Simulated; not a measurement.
# Mg₂Ge: reflectivity and absorption

Mg₂Ge, cubic, space group Fm3̄m (No. 225), a = 6.369 Å. The response was computed with r²SCAN, for independent particles, on a mesh of 10 × 10 × 10 k-points with the bands interpolated in between, with Gaussian lines of 0.17 eV full width. The curves follow from the dielectric function.

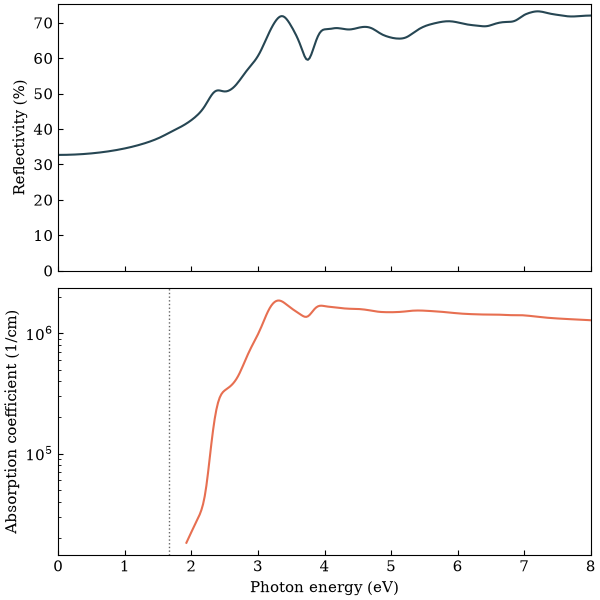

At normal incidence a surface in air reflects 34.5 % of light of 1.0 eV. The dotted line marks the smallest vertical gap, 1.66 eV. The absorption curve is drawn from 1.9 eV on, since nearer the gap the width of the lines shapes it. At 3.0 eV the coefficient is 980000 per cm, so the intensity falls to 1/e within 10.2 nm.

The attraction between electron and hole is left out; it would move strength to lower energies. Local fields are left out too. The smallest gap of all, 0.43 eV, is indirect; the weak absorption that sets in there needs phonons and is missing here. r²SCAN as a rule gives too small gaps, so direct absorption probably starts at a higher energy in the real crystal.

Run time: 16 s on 4 threads of Intel Xeon Platinum 8488C (Sapphire Rapids), shared host (SCF, optical response and bands, r2SCAN, Mg2Ge, 3 atoms, k-mesh 6×6×6, cutoff 500 eV, dense mesh 10×10×10).
